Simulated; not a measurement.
## Electronic structure of CoSi$_{2}$ in real space

Input

```
crystal:
  lattice:
    - [0.0, 2.6563531747, 2.6563531747]
    - [2.6563531747, 0.0, 2.6563531747]
    - [2.6563531747, 2.6563531747, 0.0]
  atoms:
    - { symbol: Co, position: [0.0, 0.0, 0.0] }
    - { symbol: Si, position: [0.2305560494, 0.2694439506, 0.2305560494] }
    - { symbol: Si, position: [0.7694439506, 0.7305560494, 0.7694439506] }
basis:
  ecutwfc: 520.0
kpoints:
  mp_grid: { grid: [14, 14, 14] }
hamiltonian:
  xc: pbesol
  pseudopotentials: { kind: paw, paw: { folder: soft_1 } }
scf:
  occupations: { method: gaussian, width: 0.15 }
output:
  forces: true
  stress: true
  eigenvalues: true
  write_density: true
  write_potential: true
  elf: true
  volumetric_format: npy
```

Command:

```sh
dft run input.yaml --threads 2 --pin off --max-ram 4096MiB --backend cpu --events-out ev --progress --plain --runs-dir out
```

Below, planes, directions and counts refer to the conventional cell (a = 3.76 Å, b = 3.76 Å, c = 5.31 Å, α = 90.00°, β = 90.00°, γ = 90.00°).

Space group Immm; not relaxed (largest force 1.3 eV/Å); computed without spin polarisation; PAW files of the earlier set (soft_1).

Level of theory: DFT PBEsol, scalar-relativistic, plane waves, PAW.

The density is the valence pseudo-density of a PAW calculation; it isn't the true density close to the nuclei.

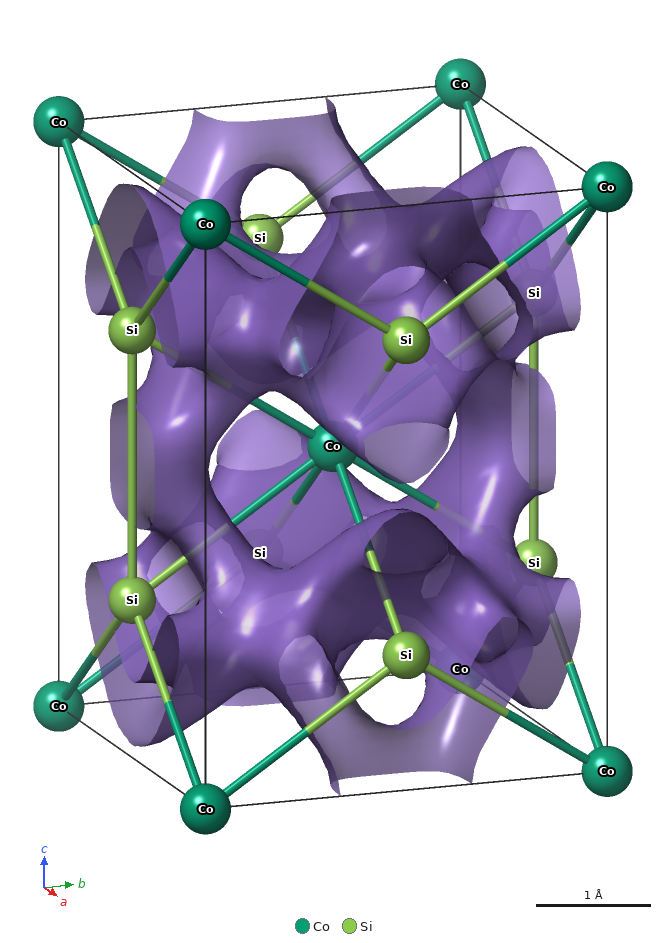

Figure 1. Isosurface of the ELF at 0.55 (purple), seen slightly off an axis. Only the valence region is drawn (cores and ρ < 0.01 e/Å³ removed). Sticks mark near contacts.

Q: Describe the localisation domains.

A: The ELF exceeds this value in one network that runs through the whole crystal, counted in one cell of 6 atoms. Any copies at cell faces, edges or corners count once.


Co–Si (2.24 Å): the ELF peaks at about 0.75 between the atoms. Si–Si (2.45 Å): the ELF peaks at about 0.75 between the atoms.

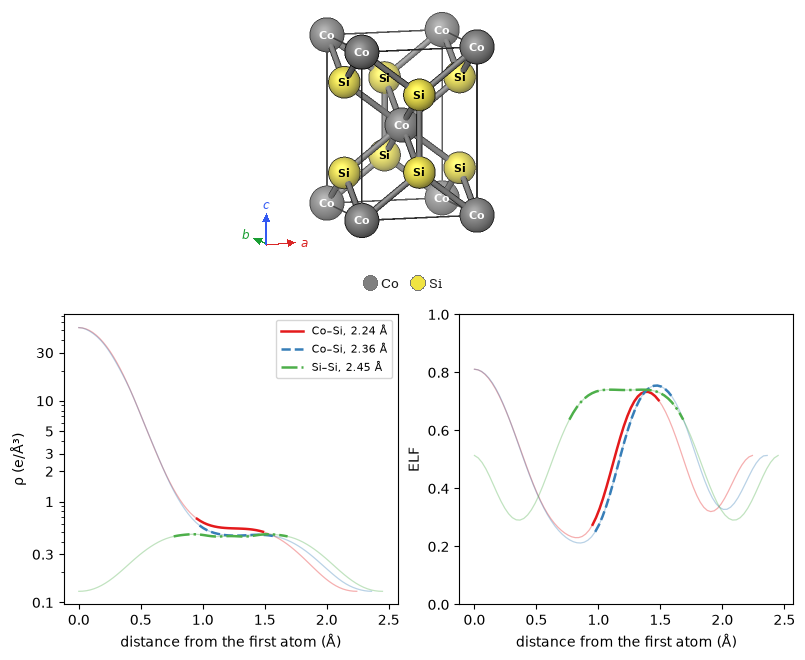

Figure 2. Valence electron density and ELF along straight lines between neighbouring atoms. Thin, pale parts lie inside the atomic spheres. The structure is drawn too.

Q: What can be read from the curves?

A: Co–Si (2.24 Å): ρ is about 0.56 e/Å³ halfway; the ELF peaks at about 0.75 between the atoms.
Co–Si (2.36 Å): the density is about 0.47 e/Å³ at the midpoint; the ELF peaks at about 0.75 in the valence shell of Si, 0.9 Å from its nucleus, and is about 0.50 at the midpoint.
Si–Si (2.45 Å): ρ at the midpoint is about 0.46 e/Å³; the ELF peaks at about 0.75 between the atoms.

Q: Does the calculation make it a metal, or give it a gap?

A: It is metallic or semimetallic at this level of theory: no gap opens.

The PBEsol single point behind this (3 atoms in its input) took 25 s of wall time on 2 threads of Arm Neoverse N1, with a peak memory of 0.56 GiB. The host was shared with other jobs. The program was a development build.
